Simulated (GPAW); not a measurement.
Two runs on CdBr2.

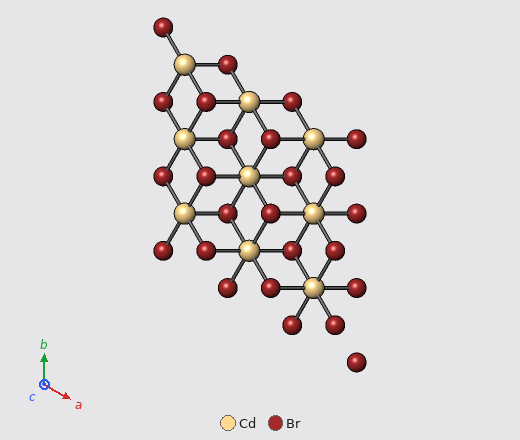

The structure (cadmium orange, bromine red). Bonds to atoms that aren't drawn are left out. 3×3×1 cells are drawn. Some periodic images of atoms are drawn too.

The database entry behind the starting cell has ideal inner coordinates that were not refined, so it need not match the best structure at ambient conditions.

The cell holds 3 atoms: 1 Cd and 2 Br. Its edges and angles: a = 3.985 Å, b = 3.985 Å, c = 14.100 Å, α = 90.0°, β = 90.0°, γ = 120.0°. It derives from CdBr2. Vacuum lies along c.

```
Cd Br
1.0
     3.98500    0.00000    0.00000
    -1.99250    3.45111    0.00000
     0.00000    0.00000   14.10000
Cd Br
1 2
Cartesian
  0.0000 2.3007 7.0500
  1.9925 1.1504 8.6201
  0.0000 0.0000 5.4799
```

The first (GPAW, one-shot HSE06 on LDA, PAW, 9×9×1 mesh, static) moved the gap on the mesh from 3.10 eV to 4.42 eV.

Question: What gap does the second give (GPAW, one-shot Hartree-Fock on LDA, PAW, 9×9×1 mesh, static)?

10.53 eV, that is +6.11 eV from the first. Without screening, exchange opens the gap far too much.

Measured cost of this study's runs, whether or not they are used above (GPAW, CdBr2, 3 atoms, k-mesh 9×9×1, cutoff 450 eV), all on 4 MPI ranks of Arm Neoverse V1, shared host:

| run | level | wall time |
| --- | --- | --- |
| SCF | LDA | 7.3 s |
| hybrid levels | HSE06 on LDA | 4.2 s |
| hybrid levels | Hartree-Fock on LDA | 4.5 s |

Each time is that of one step. Some steps read the files of earlier runs, which need not all be listed here.

[Paths, hosts, dates, memory and timing lines, banners, echoed tables and standing remarks are left out of the program output.]

[Logs are printed without paths, hosts, clocks, repeated set-up lines and the standing remarks that a program may print on its own settings, such as how far it seeks lower states.]

[Runs of the session that timed out or met a known fault of the program may be left out.]

[Hosts, paths, dates, database ids (printed as entryN), source tags and the programs' standing remarks are cut or masked in the printed files.]
